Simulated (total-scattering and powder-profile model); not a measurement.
# A simulated diffractometer scan of In₂CdO₄

In₂CdO₄ (space group Fd3̄m, No. 227), a = 9.166 Å. The scan is simulated, not measured: kinematic lines for X-rays of 0.3542 Å, an instrument's peak width, crystallites of 40 nm and a microstrain of 0.05 %, a background and counting noise; each point is the mean of seven steps.

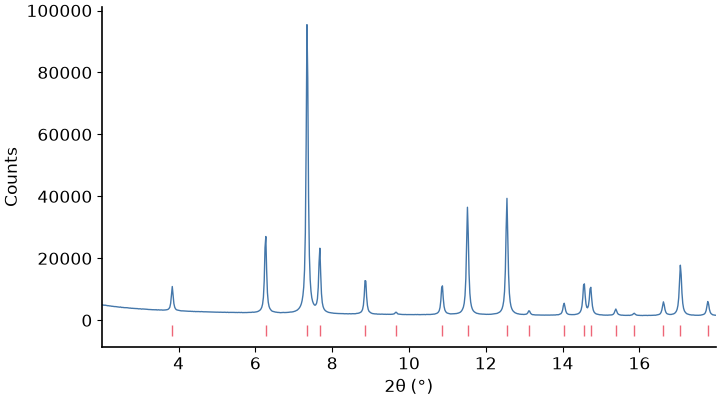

The ticks mark the lines that reach 0.4 % of the strongest; all 14 that reach 3 % of the strongest form maxima of their own. The highest peak, at 7.35°, is (311) with d = 2.764 Å.
